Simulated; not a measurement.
# SiC: which phonons feel the volume

Moissanite 3C (SiC) in the cubic space group F4̄3m, with a = 4.329 Å. Phonons computed with LDA by linear response on a 4 × 4 × 4 mesh of wavevectors (a plane-wave cutoff of 420 eV and 12 × 12 × 12 k-points).

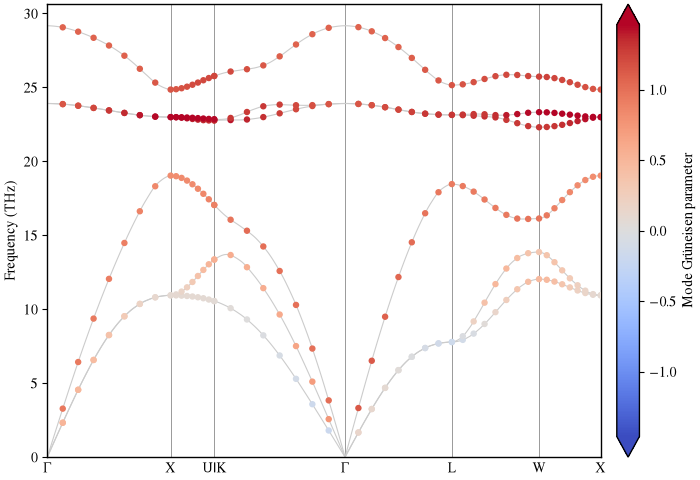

The Grüneisen parameter of a mode, −d ln ω / d ln V, tells how its frequency responds to a change of volume; here it comes from phonons at 98.5 and 101.5 % of the volume. Apart from Γ itself it runs on this path from −0.19 (between Γ and K, about 13 % of the way from Γ, 1.80 THz) to 1.46 (at X, 22.99 THz). 6 % of the points are negative: these modes stiffen as the crystal expands, and where they dominate, at low temperature, they can make it contract on heating.

Measured cost: 48 s on 4 threads of Arm Neoverse V2, shared host (DFPT phonons, LDA, SiC, 2 atoms, k-mesh 12×12×12, cutoff 420 eV, q-mesh 4×4×4).
